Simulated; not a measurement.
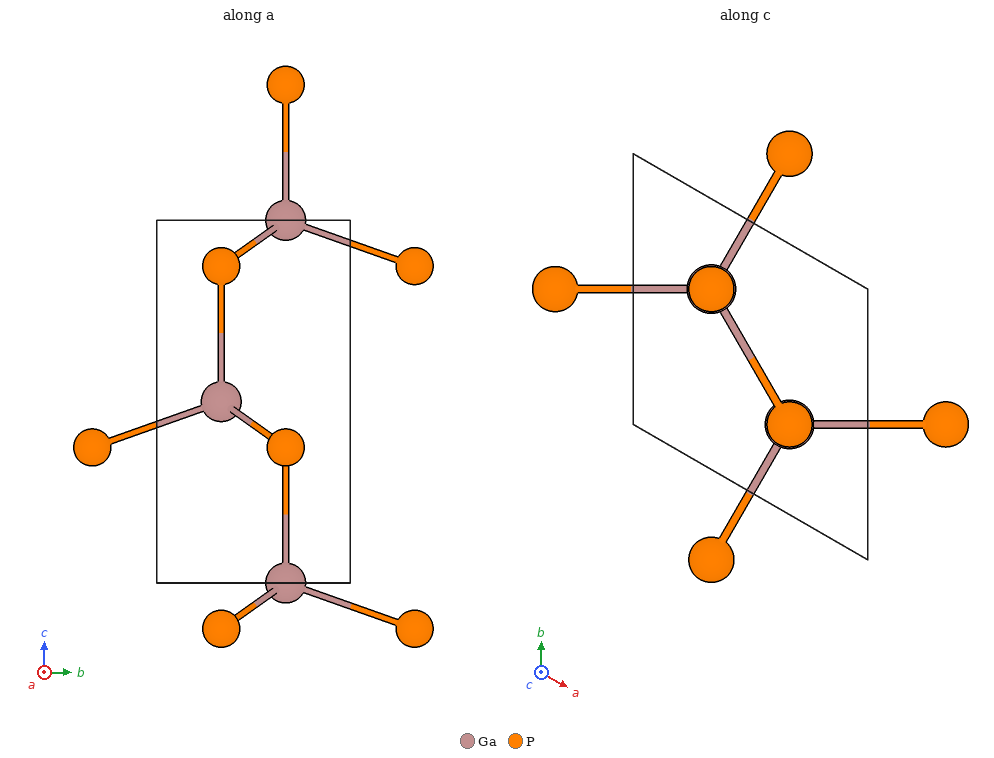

Ball-and-stick drawing of the structure, looking along the a axis and along the c axis. The lines enclose the simulation cell; boundary atoms appear with their images. Some neighbours outside the box are added.

The run was set up as follows:
```yaml
crystal:
  lattice:
    - [3.8417188846, 0.0, 0.0]
    - [-1.9208594423, 3.3270261483, 0.0]
    - [0.0, 0.0, 6.237938739]
  atoms:
    - { symbol: Ga, position: [0.6666666667, 0.3333333333, 0.50005449] }
    - { symbol: Ga, position: [0.3333333333, 0.6666666667, 5.449e-05] }
    - { symbol: P, position: [0.6666666667, 0.3333333333, 0.87394551] }
    - { symbol: P, position: [0.3333333333, 0.6666666667, 0.37394551] }
basis:
  ecutwfc: 420
kpoints:
  mp_grid: { grid: [12, 12, 4] }
hamiltonian:
  xc: pbesol
scf:
  occupations: { method: gaussian, width: 0.05 }
output:
  forces: true
  stress: true
  eigenvalues: true
```
Run as:
```sh
dft run input.yaml --threads 1 --pin off --max-ram 2560MiB --backend cpu --events-out ev --progress --plain --runs-dir out
```

Electronic-structure method: unnamed code, DFT PBEsol, scalar-relativistic, plane waves, PAW. Parameters: a kinetic-energy cutoff of 420 eV, k-grid 12×12×4, Gaussian smearing of 0.05 eV, no spin polarisation.

### Is it conducting or gapped at this level?

A semiconductor at this level, with a gap of 1.17 eV on the k-mesh (the true edges may lie between mesh points, so the gap can be somewhat smaller).

### What is the pressure at this volume?

The computed pressure is 0.8 GPa (compressed: it would expand). The stress isn't hydrostatic: its largest component is 2.8 GPa.

The initial geometry was a structure listed in the Materials Project. The cell was then strained or its atoms displaced on purpose. A calculation with the program used it as input.

The PBEsol single point behind this (4 atoms in its input) took 9.8 s of wall time on one thread of Intel Xeon at 2.7 GHz, with a peak memory of 0.38 GiB. The host was shared, and the program was a development build.
